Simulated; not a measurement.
# Bands of AgCl along high-symmetry lines by LDA and r²SCAN

AgCl in the orthorhombic space group Cmcm, a = 3.663 Å, b = 10.629 Å and c = 3.767 Å. The same cell and path were run with LDA and r²SCAN. Each set has its zero at its own valence-band top.

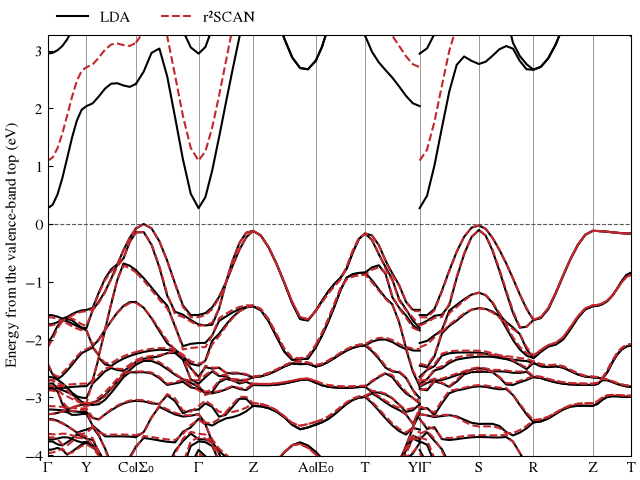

| functional | gap on the path (eV) | smallest vertical gap (eV) | valence top | conduction bottom |
| --- | --- | --- | --- | --- |
| LDA | 0.27 | 1.85 | between Σ₀ and Γ (about 12 % of the way from Σ₀) | Γ |
| r²SCAN | 1.10 | 2.71 | between Σ₀ and Γ (about 12 % of the way from Σ₀) | Γ |

r²SCAN gives the widest gap on this path, 1.10 eV, and LDA the narrowest, 0.27 eV: 0.83 eV apart. Both band edges stay at the same points. Spin–orbit coupling isn't included. AgCl normally takes another structure (Fm3̄m).

Unless a measurement is named, the values are calculated.

Wall times of the underlying runs (AgCl, 4 atoms, k-mesh 10×10×10), all on 2 threads of Intel Xeon Platinum 8488C (Sapphire Rapids), shared host:

| run | level | cutoff | dense mesh | wall time |
| --- | --- | --- | --- | --- |
| cell relaxation | LDA | 420 eV | – | 41 s |
| SCF, dense-mesh levels and bands, from a saved state | LDA | 420 eV | 14×14×12 | 20 s |
| SCF | r2SCAN | 500 eV | – | 18 s |
| SCF, dense-mesh levels and bands, from a saved state | r2SCAN | 500 eV | 14×14×12 | 35 s |
